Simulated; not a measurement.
# A failed many-body run on CaTiO3 (Perovskite)

Aim: the G0W0 gap of CaTiO3 (Perovskite). The first input has a fault.

Calculated with an electronic-structure code; G0W0 on LDA, plane waves, PAW.

## (1) Starting point

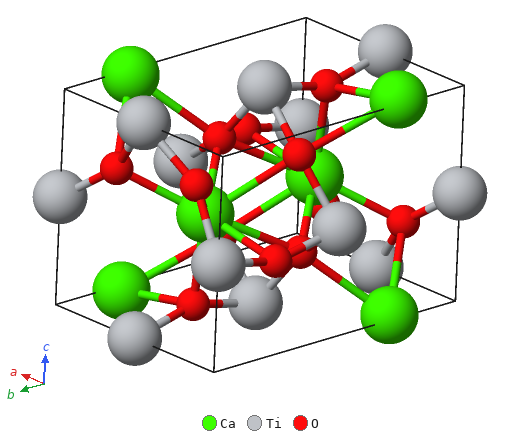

The cell as given, from a free direction (calcium green, titanium light grey, oxygen red). Some periodic images of atoms are drawn too.

The cell and positions come from the Crystallography Open Database and are kept as given unless a step says otherwise. The default PAW set here is soft_2. Its files were made with PBE.

## (2) First try

input.yaml

```yaml
crystal:
  lattice:
    - [5.44, 0.0, 0.0]
    - [0.0, 7.639, 0.0]
    - [0.0, 0.0, 5.38]
  atoms:
    - { symbol: Ca, position: [0.0356, 0.25, 0.00648] }
    - { symbol: Ca, position: [0.9644, 0.75, 0.99352] }
    - { symbol: Ca, position: [0.4644, 0.75, 0.50648] }
    - { symbol: Ca, position: [0.5356, 0.25, 0.49352] }
    - { symbol: Ti, position: [0.5, 0.0, 0.0] }
    - { symbol: Ti, position: [0.5, 0.5, 0.0] }
    - { symbol: Ti, position: [0.0, 0.0, 0.5] }
    - { symbol: Ti, position: [0.0, 0.5, 0.5] }
    - { symbol: O, position: [0.9839, 0.25, 0.5711] }
    - { symbol: O, position: [0.0161, 0.75, 0.4289] }
    - { symbol: O, position: [0.5161, 0.75, 0.0711] }
    - { symbol: O, position: [0.4839, 0.25, 0.9289] }
    - { symbol: O, position: [0.2888, 0.0373, 0.2897] }
    - { symbol: O, position: [0.7112, 0.5373, 0.7103] }
    - { symbol: O, position: [0.2112, 0.9627, 0.7897] }
    - { symbol: O, position: [0.7888, 0.4627, 0.2103] }
    - { symbol: O, position: [0.7112, 0.9627, 0.7103] }
    - { symbol: O, position: [0.2888, 0.4627, 0.2897] }
    - { symbol: O, position: [0.7888, 0.0373, 0.2103] }
    - { symbol: O, position: [0.2112, 0.5373, 0.7897] }
kpoints:
  mp_grid: { grid: [2, 2, 2] }
hamiltonian:
  xc: lda
scf:
  occupations: { method: fixed }
gw:
  n_empty_bands: 4
  ecut_chi: 40
  qp_bands: [v4, c4]
  qp_kpoints: band_edges
  screening: { model: contour_deformation }
```

Command:

```bash
$ dft run input.yaml --threads 24 --pin off --max-ram 82944MiB --backend cuda --events-out ev --progress --plain --runs-dir out --devices 1 --max-vram 78GiB
```

Numbers of over 12 decimals in the logs are rounded to 6 here.

Log:

```text
GPUs: using 1 of 1 available (devices: 1).
Engine: dft, aarch64-unknown-linux-gnu
Pseudopotentials: kind: paw
Pseudopotential: Ca, paw, valence charge 10, recommended cutoff 420 eV (normal), Ca.paw
Pseudopotential: Ti, paw, valence charge 12, recommended cutoff 420 eV (normal), Ti.paw
Pseudopotential: O, paw, valence charge 6, recommended cutoff 420 eV (normal), O.paw
Functional definition: SPW92
  exchange = slater_x
  correlation = pw_c
[...]
Crystal: 20 atoms, lattice volume = 223.572 Å³
Basis set: ecut = 420 eV, 4351 PW (Γ)
Bands: 100, of which v1, the nominal top of the filled ones, is band 80 counted from 1 (79 counted from 0)
Symmetry: 8 space group operations
Space group: Pnma (ITA 62), of the structure as read, at distance tolerance 6.1e-5 Å
k-points: 8
Non-local potential: Ca, projectors of the file, l = 0: 3, l = 1: 2, l = 2: 2
Non-local potential: Ti, projectors of the file, l = 0: 3, l = 1: 2, l = 2: 3, l = 3: 1
Non-local potential: O, projectors of the file, l = 0: 2, l = 1: 2, l = 2: 1
PAW form: soft (Blöchl's): semilocal exchange-correlation on the pseudo side does not see the compensation charge
PAW frozen core: Ca, regenerated for the run's functional, and the local potential with it (the file was generated under x = pbe(κ = 0.804, μ = 0.219515), c = pbe(β = 0.066725))
PAW frozen core: Ti, regenerated for the run's functional, and the local potential with it (the file was generated under x = pbe(κ = 0.804, μ = 0.219515), c = pbe(β = 0.066725))
PAW frozen core: O, regenerated for the run's functional, and the local potential with it (the file was generated under x = pbe(κ = 0.804, μ = 0.219515), c = pbe(β = 0.066725))
PAW one-centre angular grid: Ca, 110 points (default); XC on 64 Gauss nodes
PAW one-centre angular grid: Ti, 590 points (default); XC on 64 Gauss nodes
PAW one-centre angular grid: O, 110 points (default); XC on 64 Gauss nodes
Initial density: superposition of atomic densities (neutral atoms: chi_scale 0, normalization atom), corrected by the library's trained network
Initial wavefunctions: pseudopotential atomic-orbital guess
[...]
Functional: x = slater, c = lda
SCF iter   1: F=—  HF=-23590.520643 eV  |F-HF|=—  |Δ(HF+E_count)|=         —  Δρ=1.85e-2  dr2=6.97e-1  ethr=1.77e-3  ⟨swp⟩=4.1  Hψ=2822  notcnv=0  defer=122
preconditioner: auto → Resta (q_TF=auto, 2.580 Å⁻¹)  ε∞=5.5  [insulator: Δε(μ)=2.080 eV  Ē_g=12.834 eV  n_scr=58 (ndim 8)  ℏωp=27.2 eV  f_vac=0.000  ε∞_Penn≈5.5]
SCF iter   2: F=—  HF=-23590.388566 eV  |F-HF|=—  |Δ(HF+E_count)|=   1.32e-1  Δρ=8.84e-3  dr2=1.36e-1  ethr=4.36e-4  ⟨swp⟩=2.0  Hψ=1273  notcnv=0  defer=117
SCF iter   3: F=—  HF=-23590.361801 eV  |F-HF|=—  |Δ(HF+E_count)|=   2.68e-2  Δρ=3.01e-3  dr2=1.52e-2  ethr=8.48e-5  ⟨swp⟩=2.2  Hψ=1019  notcnv=0  defer=121
SCF iter   4: F=—  HF=-23590.357794 eV  |F-HF|=—  |Δ(HF+E_count)|=   4.01e-3  Δρ=8.66e-4  dr2=1.20e-3  ethr=9.50e-6  ⟨swp⟩=2.2  Hψ=1076  notcnv=0  defer=140
SCF iter   5: F=—  HF=-23590.357563 eV  |F-HF|=—  |Δ(HF+E_count)|=   2.31e-4  Δρ=1.21e-4  dr2=2.65e-5  ethr=7.49e-7  ⟨swp⟩=2.1  Hψ=941  notcnv=0  defer=104
SCF iter   6: F=—  HF=-23590.357569 eV  |F-HF|=—  |Δ(HF+E_count)|=   5.49e-6  Δρ=2.57e-5  dr2=1.33e-6  ethr=1.66e-8  ⟨swp⟩=2.8  Hψ=1188  notcnv=0  defer=104
SCF iter   7: F=—  HF=-23590.357569 eV  |F-HF|=—  |Δ(HF+E_count)|=   2.82e-7  Δρ=2.44e-5  dr2=1.12e-6  ethr=6.25e-11  ⟨swp⟩=12.9  Hψ=3573  notcnv=0
SCF iter   8: F=-23590.357569 eV  HF=-23590.357569 eV  |F-HF|=8.66e-9  |Δ(HF+E_count)|=   2.35e-7  Δρ=4.07e-6  dr2=2.96e-8  ethr=6.25e-11  ⟨swp⟩=1.0  Hψ=1898  notcnv=0
SCF 1 converged in 8 iterations: F = -23590.357569 eV  dr2 = 2.96e-8
[...]
NSCF: frozen V_eff on 8 k-points
[...]
SCF converged after 8 iterations
[...]
1    77      8.2566   -25.2876     3.6884   -20.3617  0.6758     6.8946     7.0191  root ?
     1    78      8.2566   -25.2876     3.6884   -20.3617  0.6758     6.8946     7.0191  root ?
     1    79      8.4154   -25.4694     3.6213   -20.5846  0.6828     7.0271     7.1519  root ?
     1    80      8.4154   -25.4694     3.6213   -20.5846  0.6828     7.0271     7.1519  root ?
     1    81     11.9412   -14.0835    -4.3417   -22.3359  0.7444    16.8762    15.8520  root ?
     1    82     11.9412   -14.0835    -4.3417   -22.3359  0.7444    16.8762    15.8520  root ?
     1    83     11.9795   -14.4073    -4.3695   -22.4624  0.7334    16.6153    15.6651  root ?
     1    84     11.9795   -14.4073    -4.3695   -22.4624  0.7334    16.6153    15.6651  root ?
     2    77      8.4946   -26.1331     3.5650   -21.2812  0.6933     7.0840     7.2077  root ?
     2    78      8.4946   -26.1331     3.5650   -21.2812  0.6933     7.0840     7.2077  root ?
     2    79      8.5864   -25.6717     3.6236   -20.7558  0.6862     7.1657     7.2941  root ?
     2    80      8.5864   -25.6717     3.6236   -20.7558  0.6862     7.1657     7.2941  root ?
     2    81     11.1036   -12.8758    -4.6420   -21.4068  0.7406    16.1165    14.9926  root ?
     2    82     11.1036   -12.8758    -4.6420   -21.4068  0.7406    16.1165    14.9926  root ?
[...]
7    80      8.3442   -25.3246     3.6394   -20.4635  0.6792     7.0059     7.1224  root ?
     7    81     11.9729   -14.2703    -4.6459   -22.5039  0.7272    16.6413    15.5606  root ?
     7    82     11.9729   -14.2703    -4.6459   -22.5039  0.7272    16.6413    15.5606  root ?
     7    83     11.9729   -14.2703    -4.6459   -22.5039  0.7272    16.6413    15.5606  root ?
     7    84     11.9729   -14.2703    -4.6459   -22.5039  0.7272    16.6413    15.5606  root ?
```

The job ended after 2.2 s (1 × NVIDIA GB200 (shared by 2 runs) with 24 threads of Arm Neoverse V2, shared host; peak memory 1.3 GiB; 5.3 s of CPU time).

**What went wrong?**

The run ended normally, though the input holds a fault or crude settings.

The fault: four empty bands in G0W0. The sums over empty states are cut off almost at the gap, so screening and correlation are far from complete.

It printed a gap of 7.27 eV, which is an artefact of the settings.

## (3) A better input

G0W0 replaces the xc potential by the self-energy, built once from these orbitals. Only a window of levels is corrected, while the sums run over the empty bands that the input names.

Changes to input.yaml since step 2:

```diff
@@ -27,3 +27,3 @@
 kpoints:
-  mp_grid: { grid: [2, 2, 2] }
+  mp_grid: { grid: [4, 2, 4] }
 hamiltonian:
@@ -33,4 +33,4 @@
 gw:
-  n_empty_bands: 4
-  ecut_chi: 40
+  n_empty_bands: 433
+  ecut_chi: 90
   qp_bands: [v4, c4]
```

Log:

```text
GPUs: using 1 of 1 available (devices: 1).
[...]
Crystal: 20 atoms, lattice volume = 223.572 Å³
Basis set: ecut = 420 eV, 4351 PW (Γ)
Bands: 100, of which v1, the nominal top of the filled ones, is band 80 counted from 1 (79 counted from 0)
[... 1 set-up line as in the run before ...]
[...]
k-points: 18 of 32
[...]
SCF iter   1: F=—  HF=-23590.719344 eV  |F-HF|=—  |Δ(HF+E_count)|=         —  Δρ=2.01e-2  dr2=8.55e-1  ethr=1.77e-3  ⟨swp⟩=4.1  Hψ=6317  notcnv=0  defer=286
[...]
SCF iter   8: F=-23590.529472 eV  HF=-23590.529472 eV  |F-HF|=2.44e-8  |Δ(HF+E_count)|=   1.34e-7  Δρ=4.55e-6  dr2=5.69e-8  ethr=6.25e-11  ⟨swp⟩=11.4  Hψ=8095  notcnv=0
SCF 1 converged in 8 iterations: F = -23590.529472 eV  dr2 = 5.69e-8
[...]
NSCF: frozen V_eff on 18 k-points
[...]
SCF converged after 8 iterations
[...]
10    84     12.0096   -14.2310    -6.5046   -22.4102  0.7162    13.7651    13.6842  root
    11    77      8.3043   -25.3911     4.8042   -20.5086  0.7180     8.2260     8.2261  root
    11    78      8.3043   -25.3911     4.8042   -20.5086  0.7180     8.2260     8.2261  root
    11    79      8.4240   -25.3873     4.7440   -20.5758  0.7196     8.3566     8.3567  root
    11    80      8.4240   -25.3873     4.7440   -20.5758  0.7196     8.3566     8.3567  root
    11    81     12.0743   -14.0259    -6.6941   -22.4084  0.7149    13.8469    13.7628  root
    11    82     12.0743   -14.0259    -6.6941   -22.4084  0.7149    13.8469    13.7628  root
    11    83     12.1140   -14.1333    -6.6445   -22.4621  0.7144    13.8823    13.7983  root
[...]
17    81     11.9942   -14.2726    -6.5368   -22.4927  0.7160    13.7590    13.6775  root
    17    82     11.9942   -14.2726    -6.5368   -22.4927  0.7160    13.7590    13.6775  root
    17    83     11.9942   -14.2726    -6.5368   -22.4927  0.7160    13.7590    13.6775  root
    17    84     11.9942   -14.2726    -6.5368   -22.4927  0.7160    13.7590    13.6775  root
```

It took 16 s on 1 × NVIDIA GB200 (shared by 2 runs) with 24 threads; peak memory 2.6 GiB; 52 s of CPU time.

This step gave:

- bands summed: 513
- RPA ε∞ on this mesh (eigenvalues): 6.289, 6.400, 6.546
- plane waves in the screening matrix: 427
- q-points in the mesh: 32
- G0W0 gap on the mesh: 4.039 eV
- k of the valence top: 0, 0, 0
- k of the conduction bottom: 0, 0, 0
- starting gap on the mesh: 2.334 eV
- Z at the valence top: 0.7308
- Z at the conduction bottom: 0.7371
- least direct G0W0 gap on the computed points: 4.039 eV

The gap on the mesh goes from 2.33 eV to 4.04 eV, a correction of +1.71 eV. Between the two edge states, bare exchange in place of the xc potential would open the gap by 12.59 eV, and correlation takes back 10.90 eV.

## (4) What came out

```
first try  : converged after 2.2 s
better run : G0W0 gap on the mesh 4.04 eV (4×2×4 mesh, 433 empty bands, screening to 90 eV)
```

In words: The second run differs in: mesh, empty bands and screening cutoff (eV). Bands and cutoff are finite, so the gap is not at the basis limit. The miss can reach some tenths of an eV and take either sign; the mesh is an error of its own. The 4×2×4 mesh is coarse for this cell (its supercell is 15 Å along the shortest edge). The RPA ε∞ on it, from the LDA start, is 6.29, 6.40 and 6.55; such meshes misread the long-range screening, most where the gap is narrow.

[Paths, hosts, dates, memory and timing lines, banners, echoed tables and standing remarks are left out of the program output.]

[Logs are printed without paths, hosts, clocks, repeated set-up lines and the standing remarks that a program may print on its own settings, such as how far it seeks lower states.]

[Runs of the session that timed out or met a known fault of the program may be left out.]

[Cells called generated may have been cut or substituted from an entry of the Crystallography Open Database or the Materials Project.]

[Hosts, paths, dates, database ids (printed as entryN), source tags and the programs' standing remarks are cut or masked in the printed files.]
